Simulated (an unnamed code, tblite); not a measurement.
# The cluster Zr2Si2: which spin state is lowest

Aim: set other spin states of the cluster Zr2Si2 against its singlet, on many levels of theory.

Program: unnamed code, Gaussian basis. Level of theory: as each input shows. These are calculated values, not measurements.

The runs, in order: triplet, relaxed (GFN2-xTB, PBE0-D4/def2-TZVP, PBE-D4/def2-TZVP, r2SCAN-D4/def2-TZVP, LDA/def2-TZVP, PBE-QIDH/def2-TZVP, r2SCAN0-D4/def2-TZVP, B97M-V/def2-TZVP, BHLYP-D4/def2-TZVP, CAM-B3LYP-D4/def2-TZVP, ωB97M-V/def2-TZVP, PBE+5HF/def2-TZVP, PBE+10HF/def2-TZVP, PBE+15HF/def2-TZVP, PBE+35HF/def2-TZVP, PBE+50HF/def2-TZVP, RPA/def2-TZVP); quintet, relaxed (GFN1-xTB, GFN2-xTB, PBE0-D4/def2-TZVP, PBE-D4/def2-TZVP, r2SCAN-D4/def2-TZVP, LDA/def2-TZVP, PBE-QIDH/def2-TZVP, r2SCAN0-D4/def2-TZVP, B97M-V/def2-TZVP, BHLYP-D4/def2-TZVP, CAM-B3LYP-D4/def2-TZVP, ωB97M-V/def2-TZVP, PBE+5HF/def2-TZVP, PBE+10HF/def2-TZVP, PBE+15HF/def2-TZVP, PBE+35HF/def2-TZVP, PBE+50HF/def2-TZVP, RPA/def2-TZVP); broken-symmetry singlet, at the geometry of the singlet (PBE0-D4/def2-TZVP, PBE-D4/def2-TZVP, r2SCAN-D4/def2-TZVP); the singlet's energies come from earlier runs.

4 further runs of the same task are left out: 1 that didn't finish, 3 set aside as unsound or not needed.

### 1 The relaxed structure

The geometry is that of the singlet, from an earlier relaxation (B3LYP-D4/def2-SVP). At that level it is the lowest of the isomers that a small search found.

4 atoms, charge 0, spin multiplicity 1.

Atoms are counted from 1 here; the program's logs count them from 0.

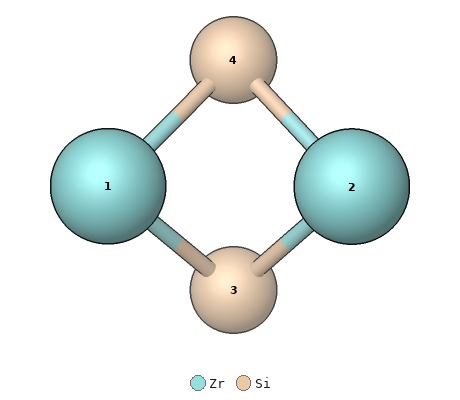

The geometry (zirconium light teal, silicon light orange); atoms are numbered from 1 in the order of the file.

Zr takes a core potential in the def2 sets. No spin-orbit coupling is included.

### 2 Relaxing the triplet

File in.yaml:

```yaml
crystal:
  periodic: [false, false, false]
  atoms:
    - {symbol: Zr, position_ang: [-0.045234, 1.488546, -0.638091]}
    - {symbol: Zr, position_ang: [0.081353, -1.307901, -0.952774]}
    - {symbol: Si, position_ang: [1.313638, -0.034165, 0.832046]}
    - {symbol: Si, position_ang: [-1.349747, -0.146479, 0.758819]}
basis:
  gaussian: {orbitals: def2-SVP}
magnetization: {spin_polarized: true, initial_magnetization: 2}
hamiltonian: {xc: {name: B3LYP}, dispersion: d4}
scf: {omitted_lower_state_checks: [starts]}
output: {orbitals: {seedname: orbitals}}
relax: {f_tol: 0.02, max_steps: 100}
```

Run with:

```console
> dft run in.yaml --threads 2 --pin off --events-out ev --progress --plain --max-ram 4352MiB
```

Standard output, cut to the lines that bear on the results:

```text
Functional definition: B3LYP
  name "B3LYP"
  cite "Stephens, Devlin, Chabalowski & Frisch, J. Phys. Chem. 98, 11623 (1994) doi:10.1021/j100096a001"
  cite "Becke, Phys. Rev. A 38, 3098 (1988) doi:10.1103/PhysRevA.38.3098"
  cite "Lee, Yang & Parr, Phys. Rev. B 37, 785 (1988) doi:10.1103/PhysRevB.37.785"
  cite "Vosko, Wilk & Nusair, Can. J. Phys. 58, 1200 (1980) doi:10.1139/p80-159"
[...]
1055 factors; integrals over basis functions are off by at most 3.6e-4 eV
[...]
mean field -18307.70569011 eV, -672.7957747028 hartree, gradient 6.6e-8 eV, S^2 2.018888; 0 other end points of the search recorded, 0 dependent functions left out
[...]
mean field -18307.71077032 eV, -672.7959613971 hartree, gradient 4.2e-8 eV, S^2 2.019312; 0 other end points of the search recorded, 0 dependent functions left out
[...]
reference -18307.71098342 eV, -672.7959692284 hartree; 27, 25 occupied and 71, 73 virtual orbitals, 1055 factors
Total energy: -18308.09480208 eV, -672.8100743041 hartree
Atom 0 at    -0.044440     1.476971    -0.649051 Å, force    -0.000012     0.000142     0.000227 eV/Å
Atom 1 at     0.080996    -1.294156    -0.960879 Å, force     0.000002    -0.000182     0.000199 eV/Å
Atom 2 at     1.327710    -0.034645     0.841969 Å, force     0.000083     0.000024    -0.000211 eV/Å
Atom 3 at    -1.364255    -0.148169     0.767961 Å, force    -0.000073     0.000017    -0.000215 eV/Å
Dipole moment:     0.022017     0.110121    -0.969760 e Å
Checks for a lower state left out: starts
```

Wall time 2.8 min (2 threads of Arm Neoverse V1, shared host).

Along the way: (the energy doesn't fall at every step)

| step | energy from step 1 (eV) | largest force component (eV/Å) |
| --- | --- | --- |
| 1 | 0.0000 | 0.1560 |
| 2 | 0.0011 | 0.2813 |
| 3 | -0.0045 | 0.1158 |
| 4 | -0.0052 | 0.0470 |
| 5 | -0.0052 | 0.0258 |
| 6 | -0.0055 | 0.0002 |

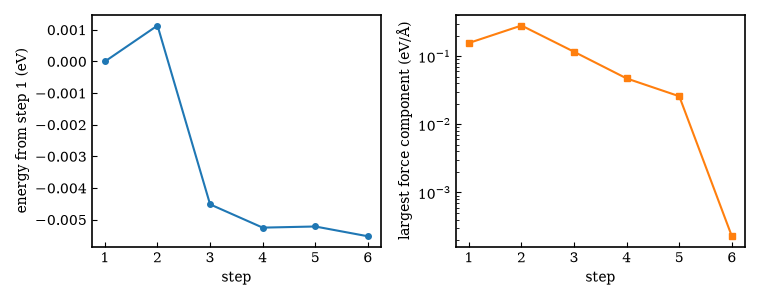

Energy and largest force along the relaxation.

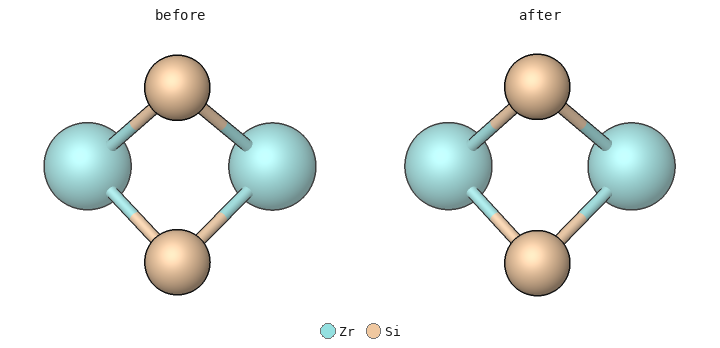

The geometry before (left) and after (right).

Distances of close pairs at the start and the end, largest changes first:

| bond | before (Å) | after (Å) | change (Å) |
| --- | --- | --- | --- |
| Zr1–Zr2 | 2.817 | 2.791 | -0.026 |
| Zr1–Si4 | 2.515 | 2.528 | +0.013 |
| Zr1–Si3 | 2.515 | 2.528 | +0.013 |
| Zr2–Si4 | 2.515 | 2.528 | +0.013 |
| Zr2–Si3 | 2.515 | 2.528 | +0.013 |

### 3 Triplet, first pass, PBE0-D4/def2-SVP

start.molden holds the orbitals of an earlier run on this state, given as this run's starting guess.

File in.yaml:

```yaml
crystal:
  periodic: [false, false, false]
  atoms:
    - {symbol: Zr, position_ang: [-0.044440, 1.476971, -0.649051]}
    - {symbol: Zr, position_ang: [0.080996, -1.294156, -0.960879]}
    - {symbol: Si, position_ang: [1.327710, -0.034645, 0.841969]}
    - {symbol: Si, position_ang: [-1.364255, -0.148169, 0.767961]}
basis:
  gaussian: {orbitals: def2-SVP, initial_orbitals: start.molden}
magnetization: {spin_polarized: true, initial_magnetization: 2}
hamiltonian: {xc: pbe0, dispersion: d4}
output: {orbitals: {seedname: orbitals}}
```

Launched as before.

Standard output, cut to the lines that bear on the results:

```text
Functional definition: PBE0
  name "PBE0"
  cite "Adamo & Barone, J. Chem. Phys. 110, 6158 (1999) doi:10.1063/1.478522"
  cite "Perdew, Burke & Ernzerhof, Phys. Rev. Lett. 77, 3865 (1996) doi:10.1103/PhysRevLett.77.3865"
  parent pbe
[...]
992 factors; integrals over basis functions are off by at most 7.2e-4 eV
[...]
mean field -18299.17081790 eV, -672.4821239345 hartree, gradient 5.9e-6 eV, S^2 2.221729; 11 other end points of the search recorded, 0 dependent functions left out
reference -18299.17085053 eV, -672.4821251334 hartree; 27, 25 occupied and 71, 73 virtual orbitals, 992 factors
Total energy: -18299.36397106 eV, -672.4892221822 hartree
```

Run time: 35 s. Hardware: 2 threads of Arm Neoverse V1, shared host.

Report: HOMO -4.50 eV, LUMO -2.68 eV (over both spins); ⟨S²⟩ 2.222 (pure: 2.00); the next solution that the search met lies 0.006 eV higher. Doubts: spin contamination.

### 4 Triplet, GFN2-xTB

Tight binding, by tblite at 300 K electronic temperature and without a spin-polarisation term:

```python
tblite.interface.Calculator('GFN2-xTB', numbers, positions, charge=0, uhf=2).singlepoint()
```

Energy -170.6347 eV.

### 5 Triplet, PBE0-D4/def2-TZVP

in.yaml, as its differences from that of step 3:

```diff
@@ -8,5 +8,6 @@
 basis:
-  gaussian: {orbitals: def2-SVP, initial_orbitals: start.molden}
+  gaussian: {orbitals: def2-TZVP, initial_orbitals: start.molden}
 magnetization: {spin_polarized: true, initial_magnetization: 2}
 hamiltonian: {xc: pbe0, dispersion: d4}
+scf: {omitted_lower_state_checks: [starts]}
 output: {orbitals: {seedname: orbitals}}
```

Launched as before.

Standard output, cut to the lines that bear on the results:

```text
Functional definition: PBE0
  name "PBE0"
  cite "Adamo & Barone, J. Chem. Phys. 110, 6158 (1999) doi:10.1063/1.478522"
  cite "Perdew, Burke & Ernzerhof, Phys. Rev. Lett. 77, 3865 (1996) doi:10.1103/PhysRevLett.77.3865"
  parent pbe
[...]
1334 factors; their error is unknown
[...]
mean field -18305.27010237 eV, -672.7062685043 hartree, gradient 7.3e-6 eV, S^2 2.270647; 0 other end points of the search recorded, 0 dependent functions left out
reference -18305.27013410 eV, -672.7062696705 hartree; 27, 25 occupied and 127, 129 virtual orbitals, 1334 factors
Total energy: -18305.46325464 eV, -672.7133667193 hartree
Checks for a lower state left out: starts
```

Run time: 28 s. Hardware: 2 threads of Arm Neoverse V1, shared host; peak memory 0.75 GiB.

From the report: HOMO -4.46 eV, LUMO -2.60 eV (over both spins); ⟨S²⟩ 2.271 (pure: 2.00). Doubts: spin contamination.

### 6 Triplet, PBE-D4/def2-TZVP

in.yaml, as its differences from that of step 5:

```diff
@@ -10,3 +10,3 @@
 magnetization: {spin_polarized: true, initial_magnetization: 2}
-hamiltonian: {xc: pbe0, dispersion: d4}
+hamiltonian: {xc: pbe, dispersion: d4}
 scf: {omitted_lower_state_checks: [starts]}
```

Launched as before.

Standard output, cut to the lines that bear on the results:

```text
Functional definition: PBE
  name "PBE"
  cite "Perdew, Burke & Ernzerhof, Phys. Rev. Lett. 77, 3865 (1996) doi:10.1103/PhysRevLett.77.3865"
  parent pbe
[...]
1146 factors; their error is unknown
[...]
mean field -18306.08291488 eV, -672.7361388131 hartree, gradient 2.9e-6 eV, S^2 2.028200; 0 other end points of the search recorded, 0 dependent functions left out
reference -18306.08295644 eV, -672.7361403405 hartree; 27, 25 occupied and 127, 129 virtual orbitals, 1146 factors
Total energy: -18306.31091008 eV, -672.7445174822 hartree
Checks for a lower state left out: starts
```

Wall time 13 s (2 threads of Arm Neoverse V1, shared host).

From the report: HOMO -3.73 eV, LUMO -3.45 eV (over both spins); ⟨S²⟩ 2.028 (pure: 2.00).

### 7 Triplet, r2SCAN-D4/def2-TZVP

in.yaml, as its differences from that of step 6:

```diff
@@ -10,3 +10,3 @@
 magnetization: {spin_polarized: true, initial_magnetization: 2}
-hamiltonian: {xc: pbe, dispersion: d4}
+hamiltonian: {xc: r2scan, dispersion: d4}
 scf: {omitted_lower_state_checks: [starts]}
```

Launched as before.

Standard output, cut to the lines that bear on the results:

```text
Functional definition: r2SCAN
  name "r2SCAN"
  cite "Furness, Kaplan, Ning, Perdew & Sun, J. Phys. Chem. Lett. 11, 8208 (2020) doi:10.1021/acs.jpclett.0c02405"
  cite "Furness, Kaplan, Ning, Perdew & Sun, J. Phys. Chem. Lett. 11, 9248 (2020) doi:10.1021/acs.jpclett.0c03077"
  parent r2scan
[...]
1146 factors; their error is unknown
[...]
mean field -18312.43643107 eV, -672.9696262265 hartree, gradient 6.3e-6 eV, S^2 2.306579; 0 other end points of the search recorded, 0 dependent functions left out
reference -18312.43646164 eV, -672.9696273501 hartree; 27, 25 occupied and 127, 129 virtual orbitals, 1146 factors
Total energy: -18312.47404989 eV, -672.9710086926 hartree
Checks for a lower state left out: starts
```

It took 46 s on 2 threads of Arm Neoverse V1, shared host.

Report: HOMO -3.90 eV, LUMO -3.22 eV (over both spins); ⟨S²⟩ 2.307 (pure: 2.00). Doubts: spin contamination.

### 8 Triplet, LDA/def2-TZVP

in.yaml, as its differences from that of step 7:

```diff
@@ -10,3 +10,3 @@
 magnetization: {spin_polarized: true, initial_magnetization: 2}
-hamiltonian: {xc: r2scan, dispersion: d4}
+hamiltonian: {xc: lda}
 scf: {omitted_lower_state_checks: [starts]}
```

Launched as before.

Standard output, cut to the lines that bear on the results:

```text
Functional definition: SPW92
  name "SPW92"
  cite "Dirac, Proc. Camb. Phil. Soc. 26, 376 (1930) doi:10.1017/S0305004100016108"
  cite "Slater, Phys. Rev. 81, 385 (1951) doi:10.1103/PhysRev.81.385"
  cite "Perdew & Wang, Phys. Rev. B 45, 13244 (1992) doi:10.1103/PhysRevB.45.13244"
[...]
1146 factors; their error is unknown
[...]
mean field -18245.06002573 eV, -670.4935889996 hartree, gradient 3.6e-6 eV, S^2 2.020616; 0 other end points of the search recorded, 0 dependent functions left out
reference -18245.06006386 eV, -670.4935904009 hartree; 27, 25 occupied and 127, 129 virtual orbitals, 1146 factors
Total energy: -18245.06006386 eV, -670.4935904009 hartree
Checks for a lower state left out: starts
```

Wall time 4.1 s (2 threads of Arm Neoverse V1, shared host).

From the report: HOMO -3.82 eV, LUMO -3.82 eV (over both spins); ⟨S²⟩ 2.021 (pure: 2.00).

### 9 Triplet, PBE-QIDH/def2-TZVP

in.yaml, as its differences from that of step 8:

```diff
@@ -10,4 +10,3 @@
 magnetization: {spin_polarized: true, initial_magnetization: 2}
-hamiltonian: {xc: lda}
+hamiltonian: {xc: {name: PBE-QIDH}}
 scf: {omitted_lower_state_checks: [starts]}
-output: {orbitals: {seedname: orbitals}}
```

Same command.

Standard output, cut to the lines that bear on the results:

```text
Functional definition: PBE-QIDH
  name "PBE-QIDH"
  cite "Brémond, Sancho-García, Pérez-Jiménez & Adamo, J. Chem. Phys. 141, 031101 (2014) doi:10.1063/1.4890314"
  cite "Perdew, Burke & Ernzerhof, Phys. Rev. Lett. 77, 3865 (1996) doi:10.1103/PhysRevLett.77.3865"
[...]
1165 factors; integrals over basis functions are off by at most 6.0e-4 eV
[...]
mean field -18286.97723325 eV, -672.0340179636 hartree, gradient 6.2e-6 eV, S^2 2.819414; 0 other end points of the search recorded, 0 dependent functions left out
10 core orbitals not correlated: weight in the atoms' cores, before any rotation towards them, 1.000 or more for the frozen orbitals, at most 0.000 for the correlated occupied ones
reference -18286.97724641 eV, -672.0340184470 hartree; 17, 15 occupied and 127, 129 virtual orbitals, 1165 factors
second order -28.28233933 eV of doubles, -0.00000000 eV of singles
Total energy: -18296.40469285 eV, -672.3804707137 hartree
Checks for a lower state left out: starts
```

Wall time 28 s (2 threads of Arm Neoverse V1, shared host).

Report: ⟨S²⟩ 2.819 (pure: 2.00). Doubts: spin contamination.

### 10 Triplet, r2SCAN0-D4/def2-TZVP

in.yaml, as its differences from that of step 9:

```diff
@@ -10,3 +10,4 @@
 magnetization: {spin_polarized: true, initial_magnetization: 2}
-hamiltonian: {xc: {name: PBE-QIDH}}
+hamiltonian: {xc: {name: r2SCAN0}, dispersion: d4}
 scf: {omitted_lower_state_checks: [starts]}
+output: {orbitals: {seedname: orbitals}}
```

Same command.

Standard output, cut to the lines that bear on the results:

```text
Functional definition: r2SCAN0
  name "r2SCAN0"
  cite "Bursch, Neugebauer, Ehlert & Grimme, J. Chem. Phys. 156, 134105 (2022) doi:10.1063/5.0086040"
  cite "Furness, Kaplan, Ning, Perdew & Sun, J. Phys. Chem. Lett. 11, 8208 (2020) doi:10.1021/acs.jpclett.0c02405"
  cite "Furness, Kaplan, Ning, Perdew & Sun, J. Phys. Chem. Lett. 11, 9248 (2020) doi:10.1021/acs.jpclett.0c03077"
  parent r2scan
[...]
1334 factors; their error is unknown
[...]
mean field -18309.70083886 eV, -672.8690950671 hartree, gradient 5.8e-6 eV, S^2 2.571057; 0 other end points of the search recorded, 0 dependent functions left out
reference -18309.70086240 eV, -672.8690959323 hartree; 27, 25 occupied and 127, 129 virtual orbitals, 1334 factors
Total energy: -18309.75326572 eV, -672.8710217185 hartree
Checks for a lower state left out: starts
```

It took 56 s on 2 threads of Arm Neoverse V1, shared host; peak memory 0.85 GiB.

Report: HOMO -4.59 eV, LUMO -2.43 eV (over both spins); ⟨S²⟩ 2.571 (pure: 2.00). Doubts: spin contamination.

### 11 Triplet, B97M-V/def2-TZVP

in.yaml, as its differences from that of step 10:

```diff
@@ -10,3 +10,3 @@
 magnetization: {spin_polarized: true, initial_magnetization: 2}
-hamiltonian: {xc: {name: r2SCAN0}, dispersion: d4}
+hamiltonian: {xc: {name: B97M-V}}
 scf: {omitted_lower_state_checks: [starts]}
```

Same command.

Standard output, cut to the lines that bear on the results:

```text
Functional definition: B97M-V
  name "B97M-V"
  cite "Mardirossian & Head-Gordon, J. Chem. Phys. 142, 074111 (2015) doi:10.1063/1.4907719"
  cite "Becke, J. Chem. Phys. 107, 8554 (1997) doi:10.1063/1.475007"
  cite "Vydrov & Van Voorhis, J. Chem. Phys. 133, 244103 (2010) doi:10.1063/1.3521275"
  # Of w^i u^j: cxij and so on, Table III.
[...]
  gx(w, u) = cx00 + cx01*u + cx02*u^2 + (cx10 + cx11*u)*w
[...]
      + integral(e_c_pw_mod_opposite_spin*gos(b97_w_opposite, b97_u_opposite)) + vv10(b, c)
[...]
1146 factors; their error is unknown
[...]
mean field -18309.19258219 eV, -672.8504169792 hartree, gradient 1.9e-6 eV, S^2 2.028859; 0 other end points of the search recorded, 0 dependent functions left out
reference -18309.19264241 eV, -672.8504191922 hartree; 27, 25 occupied and 127, 129 virtual orbitals, 1146 factors
Total energy: -18309.19264241 eV, -672.8504191922 hartree
Checks for a lower state left out: starts
```

Wall time 1.7 min (2 threads of Arm Neoverse V1, shared host); peak memory 0.73 GiB.

From the report: HOMO -3.76 eV, LUMO -3.58 eV (over both spins); ⟨S²⟩ 2.029 (pure: 2.00).

### 12 Triplet, BHLYP-D4/def2-TZVP

in.yaml, as its differences from that of step 11:

```diff
@@ -10,3 +10,3 @@
 magnetization: {spin_polarized: true, initial_magnetization: 2}
-hamiltonian: {xc: {name: B97M-V}}
+hamiltonian: {xc: {name: BHLYP}, dispersion: d4}
 scf: {omitted_lower_state_checks: [starts]}
```

Same command.

Standard output, cut to the lines that bear on the results:

```text
Functional definition: BHLYP
  name "BHLYP"
  cite "Becke, J. Chem. Phys. 98, 1372 (1993) doi:10.1063/1.464304"
  cite "Becke, Phys. Rev. A 38, 3098 (1988) doi:10.1103/PhysRevA.38.3098"
  cite "Lee, Yang & Parr, Phys. Rev. B 37, 785 (1988) doi:10.1103/PhysRevB.37.785"
[...]
1424 factors; their error is unknown
[...]
mean field -18306.05052473 eV, -672.7349484971 hartree, gradient 6.8e-6 eV, S^2 2.480309; 0 other end points of the search recorded, 0 dependent functions left out
reference -18306.05066660 eV, -672.7349537108 hartree; 27, 25 occupied and 127, 129 virtual orbitals, 1424 factors
Total energy: -18306.54048954 eV, -672.7529543719 hartree
Checks for a lower state left out: starts
```

Run time: 33 s. Hardware: 2 threads of Arm Neoverse V1, shared host; peak memory 0.77 GiB.

Report: HOMO -5.01 eV, LUMO -1.92 eV (over both spins); ⟨S²⟩ 2.480 (pure: 2.00). Doubts: spin contamination.

### 13 Triplet, CAM-B3LYP-D4/def2-TZVP

in.yaml, as its differences from that of step 12:

```diff
@@ -10,3 +10,3 @@
 magnetization: {spin_polarized: true, initial_magnetization: 2}
-hamiltonian: {xc: {name: BHLYP}, dispersion: d4}
+hamiltonian: {xc: {name: CAM-B3LYP}, dispersion: d4}
 scf: {omitted_lower_state_checks: [starts]}
```

The command is unchanged.

Standard output, cut to the lines that bear on the results:

```text
Functional definition: CAM-B3LYP
  name "CAM-B3LYP"
  cite "Yanai, Tew & Handy, Chem. Phys. Lett. 393, 51 (2004) doi:10.1016/j.cplett.2004.06.011"
  cite "Iikura, Tsuneda, Yanai & Hirao, J. Chem. Phys. 115, 3540 (2001) doi:10.1063/1.1383587"
  cite "Becke, Phys. Rev. A 38, 3098 (1988) doi:10.1103/PhysRevA.38.3098"
  cite "Lee, Yang & Parr, Phys. Rev. B 37, 785 (1988) doi:10.1103/PhysRevB.37.785"
[...]
1232 factors; their error is unknown
338 factors; integrals over basis functions are off by at most 2.6e-5 eV
[...]
mean field -18308.78744799 eV, -672.8355285717 hartree, gradient 6.8e-6 eV, S^2 2.364178; 0 other end points of the search recorded, 0 dependent functions left out
reference -18308.78755061 eV, -672.8355323428 hartree; 27, 25 occupied and 127, 129 virtual orbitals, 1232 factors
Total energy: -18308.99663396 eV, -672.8432160144 hartree
Checks for a lower state left out: starts
```

Run time: 32 s. Hardware: 2 threads of Arm Neoverse V1, shared host; peak memory 0.79 GiB.

HOMO -5.36 eV, LUMO -1.79 eV (over both spins); ⟨S²⟩ 2.364 (pure: 2.00). Doubts: spin contamination.

### 14 Triplet, ωB97M-V/def2-TZVP

in.yaml, as its differences from that of step 13:

```diff
@@ -10,3 +10,3 @@
 magnetization: {spin_polarized: true, initial_magnetization: 2}
-hamiltonian: {xc: {name: CAM-B3LYP}, dispersion: d4}
+hamiltonian: {xc: {name: wB97M-V}}
 scf: {omitted_lower_state_checks: [starts]}
```

Same command.

Standard output, cut to the lines that bear on the results:

```text
Functional definition: wB97M-V
  name "wB97M-V"
  cite "Mardirossian & Head-Gordon, J. Chem. Phys. 144, 214110 (2016) doi:10.1063/1.4952647"
  cite "Becke, J. Chem. Phys. 107, 8554 (1997) doi:10.1063/1.475007"
  cite "Vydrov & Van Voorhis, J. Chem. Phys. 133, 244103 (2010) doi:10.1063/1.3521275"
  # Of w^i u^j: cxij and so on, Table III.
[...]
  gx(w, u) = 1 - cx + cx01*u + cx10*w
[...]
1208 factors; their error is unknown
296 factors; integrals over basis functions are off by at most 1.0e-5 eV
[...]
mean field -18305.70686202 eV, -672.7223191256 hartree, gradient 9.8e-6 eV, S^2 2.297553; 0 other end points of the search recorded, 0 dependent functions left out
reference -18305.70690776 eV, -672.7223208064 hartree; 27, 25 occupied and 127, 129 virtual orbitals, 1208 factors
Total energy: -18305.70690776 eV, -672.7223208064 hartree
Checks for a lower state left out: starts
```

Run time: 2.5 min. Hardware: 2 threads of Arm Neoverse V1, shared host; peak memory 1.1 GiB.

HOMO -6.08 eV, LUMO -1.34 eV (over both spins); ⟨S²⟩ 2.298 (pure: 2.00). Doubts: spin contamination.

### 15 Triplet, PBE+5HF/def2-TZVP

in.yaml, as its differences from that of step 14:

```diff
@@ -10,3 +10,3 @@
 magnetization: {spin_polarized: true, initial_magnetization: 2}
-hamiltonian: {xc: {name: wB97M-V}}
+hamiltonian: {xc: {text: "exchange = 0.95*pbe_x + 0.05*exact_x\ncorrelation = pbe_c"}}
 scf: {omitted_lower_state_checks: [starts]}
```

Launched as before.

Standard output, cut to the lines that bear on the results:

```text
Functional definition: unnamed
[...]
1146 factors; their error is unknown
[...]
mean field -18305.89781950 eV, -672.7293366836 hartree, gradient 4.0e-6 eV, S^2 2.030814; 0 other end points of the search recorded, 0 dependent functions left out
reference -18305.89785911 eV, -672.7293381389 hartree; 27, 25 occupied and 127, 129 virtual orbitals, 1146 factors
Total energy: -18305.89785911 eV, -672.7293381389 hartree
Checks for a lower state left out: starts
```

Run time: 24 s. Hardware: 2 threads of Arm Neoverse V1, shared host; peak memory 0.7 GiB.

HOMO -3.88 eV, LUMO -3.28 eV (over both spins); ⟨S²⟩ 2.031 (pure: 2.00).

### 16 Triplet, PBE+10HF/def2-TZVP

in.yaml, as its differences from that of step 15:

```diff
@@ -10,3 +10,3 @@
 magnetization: {spin_polarized: true, initial_magnetization: 2}
-hamiltonian: {xc: {text: "exchange = 0.95*pbe_x + 0.05*exact_x\ncorrelation = pbe_c"}}
+hamiltonian: {xc: {text: "exchange = 0.90*pbe_x + 0.10*exact_x\ncorrelation = pbe_c"}}
 scf: {omitted_lower_state_checks: [starts]}
```

Launched as before.

Standard output, cut to the lines that bear on the results:

```text
Functional definition: unnamed
[...]
1146 factors; their error is unknown
[...]
mean field -18305.72301641 eV, -672.7229127884 hartree, gradient 4.9e-6 eV, S^2 2.033636; 0 other end points of the search recorded, 0 dependent functions left out
reference -18305.72305405 eV, -672.7229141714 hartree; 27, 25 occupied and 127, 129 virtual orbitals, 1146 factors
Total energy: -18305.72305405 eV, -672.7229141714 hartree
Checks for a lower state left out: starts
```

Wall time 27 s (2 threads of Arm Neoverse V1, shared host); peak memory 0.7 GiB.

From the report: HOMO -4.03 eV, LUMO -3.11 eV (over both spins); ⟨S²⟩ 2.034 (pure: 2.00).

[end of part 1 of 3]
